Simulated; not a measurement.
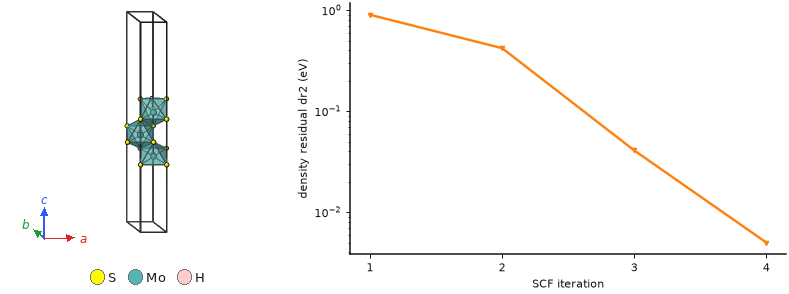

Beside the plot: the structure.

The plot shows the SCF iterations of a calculation: density residual dr2. The starting density is a sum of atomic densities corrected by a trained network.

Mo$_{3}$HS$_{6}$ (slab, 10 atoms in the cell), run with an electronic-structure code.

```
crystal:
  lattice:
    - [3.1204068985, 0.0, 0.0]
    - [-1.5602034492, 6.1523257957, 0.0]
    - [0.0, 0.0, 25.6597815141]
  atoms:
    - { symbol: S, position: [0.8927216587, 0.7854433174, 0.3312576919] }
    - { symbol: Mo, position: [0.532155393, 0.0643107859, 0.3568487551] }
    - { symbol: S, position: [0.1715891272, 0.3431782543, 0.3824398182] }
    - { symbol: S, position: [0.4248770516, 0.8497541032, 0.4354374436] }
    - { symbol: Mo, position: [0.0634283179, 0.1268429315, 0.4560351157] }
    - { symbol: S, position: [0.7047428115, 0.4094654124, 0.4861970894] }
    - { symbol: S, position: [0.9628665561, 0.9257405526, 0.5411345583] }
    - { symbol: Mo, position: [0.6028601598, 0.205722103, 0.5588565878] }
    - { symbol: S, position: [0.1730160878, 0.3460381128, 0.6172031673] }
    - { symbol: H, position: [0.5063494211, 1.1793714461, 0.6311903366] }
kpoints:
  mp_grid: { grid: [10, 5, 1] }
hamiltonian:
  xc: r2scan
scf:
  occupations: { method: gaussian, width: 0.1 }
  lower_state_search: standard
  algorithm: direct_min
output:
  forces: true
  eigenvalues: true
efield:
  axis: 3
  dipole_correction: true
  ramp_width: 0.04
```

Command:
```bash
dft run input.yaml --threads 4 --pin off --max-ram 10240MiB --backend cpu --events-out ev --progress --plain --runs-dir out
```

Q: How did this run end?

A: It did not finish: the time limit cut it off after 4 iterations. The residual is still falling at the last step (down to 5 × 10⁻³).

Cost: the run behind this (10 atoms in its input) was stopped at its time limit after 89 s of wall time on 4 threads of Intel Xeon Platinum 8259CL (Skylake/Cascade Lake), with a peak memory of 2.5 GiB. The host was shared, so the time is rough. The program was a development build.
